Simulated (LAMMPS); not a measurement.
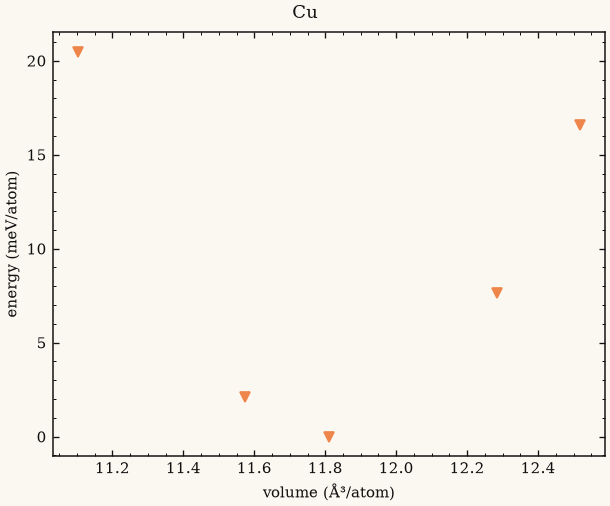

The picture above shows the energy against volume for Cu, space group Fm-3m (No. 225).

Cell as given: a = 2.556 Å, b = 2.556 Å, c = 2.556 Å, α = 60.00°, β = 60.00°, γ = 60.00°; 1 atom.

How it was computed, with LAMMPS 22 Jul 2025 update 4: interatomic potential or force field; energies at scaled volumes of the given cell, shape and fractions fixed unless a setting frees them, counted from the fit's minimum, third-order Birch-Murnaghan fit.

- method: EAM
- potentials: Cu_u6.eam

The points at volume 11.34 Å³/atom and 12.05 Å³/atom are left out of the plot. What values does the calculation give there?

| volume (Å³/atom) | energy (meV/atom) |
| --- | --- |
| 11.34 | 8.78 |
| 12.05 | 1.97 |

A run of the LAMMPS calculation behind this took 0.1 s of wall time on one thread of Arm Neoverse V1. Command: `lmp -in in.lammps -log none -nocite`. The host was shared, so the time is rough.
